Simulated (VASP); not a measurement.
# Electron bands of CdS, by element

CdS (space group Fm3̄m, No. 225); a = 5.506 Å. Computed with TB-mBJ in VASP (a plane-wave cutoff of 350 eV and 6 × 6 × 6 k-points). The size of the dots shows how much of each state lies on each element, as shares of the weight projected on atoms.

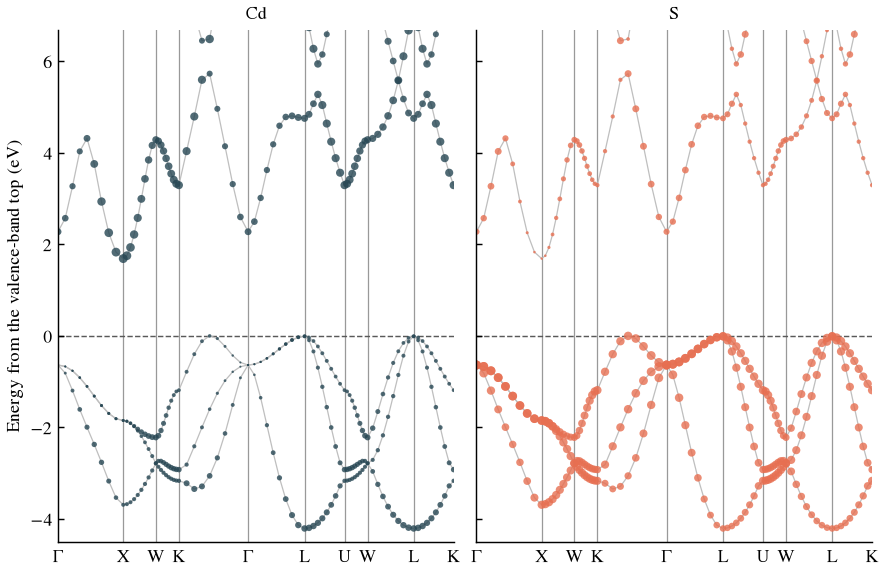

At the valence-band top, between K and Γ (about 44 % of the way from K), 85 % of the weight lies on S and 15 % on Cd. At the conduction-band bottom, at X, 93 % of the weight lies on Cd and 7 % on S. Along this path the valence-band top lies between K and Γ (about 44 % of the way from K) and the conduction-band bottom at X. The gap between them is 1.69 eV and indirect; the smallest vertical gap is 2.91 eV, at Γ. Another maximum, at L, lies only 9 meV lower. The run leaves out spin–orbit coupling, which splits some of these bands by up to a few tenths of an eV. CdS normally takes another structure (P6₃mc).

The run (VASP, SCF and bands, TB-mBJ, CdS, 2 atoms, k-mesh 6×6×6, cutoff 350 eV) took 15 s on 4 MPI ranks of Intel Xeon 6975P-C (Granite Rapids), shared host.
